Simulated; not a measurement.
# Energies of collinear orders in MnIr

MnIr (space group P4/mmm, No. 123), with a = 2.726 Å and c = 3.643 Å. Several collinear patterns were run to self-consistency, and a Heisenberg model was made from the exchange couplings of one of them. Level: PBEsol.

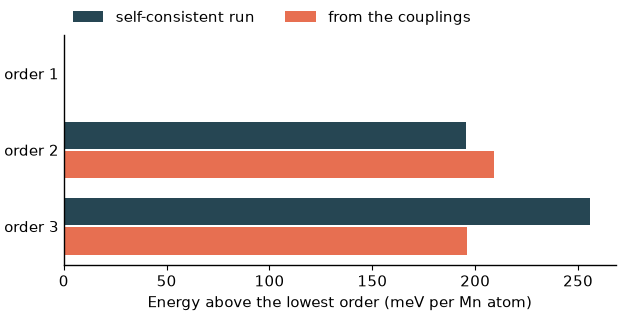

The table tells how many Mn neighbours at a given distance are antiparallel, for the strongest couplings that tell these orders apart (J in meV). Turning one neighbour from parallel to antiparallel adds 2J to the energy per atom. Other couplings, not listed, change the energies by up to 15.4 meV.

| order | of 4 at 2.73 Å (J = −27.8) | of 2 at 3.64 Å (J = 7.54) | of 4 at 3.85 Å (J = 1.99) | of 8 at 4.55 Å (J = −5.87) | of 8 at 5.30 Å (J = 6.27) | self-consistent (meV) | from couplings (meV) |
| --- | --- | --- | --- | --- | --- | --- | --- |
| order 1 | 4 | 0 | 0 | 8 | 0 | 0.00 | 0.00 |
| order 2 | 4 | 2 | 0 | 0 | 8 | 195.4 | 209.0 |
| order 3 | 2 | 2 | 4 | 4 | 0 | 255.6 | 195.9 |

Of the three collinear orders, order 1 is lowest, 195.4 meV under order 2. Order 3 costs the most, 255.6 meV. Other patterns weren't tried. The couplings, taken from small rotations in the lowest state, give these energies only roughly: they are off by up to 59.7 meV, and they swap order 2 and order 3. Whether the real crystal orders in this way isn't compared here.

Values given without a source come from calculations.

Run times and hardware (PBEsol, spin-polarised, MnIr, 4 atoms, cutoff 420 eV), all on 4 threads of Arm Neoverse V2, shared host:

| run | k-mesh | wall time |
| --- | --- | --- |
| SCF | 14×14×14 | 9.1 s |
| SCF | 7×14×12 | 4.8 s |
| SCF | 14×11×11 | 9.5 s |
| SCF, exchange couplings and bands, from a saved state | 7×14×12 | 15 min |

Each time is that of one step. Some steps read the files of earlier runs, which need not all be listed here.
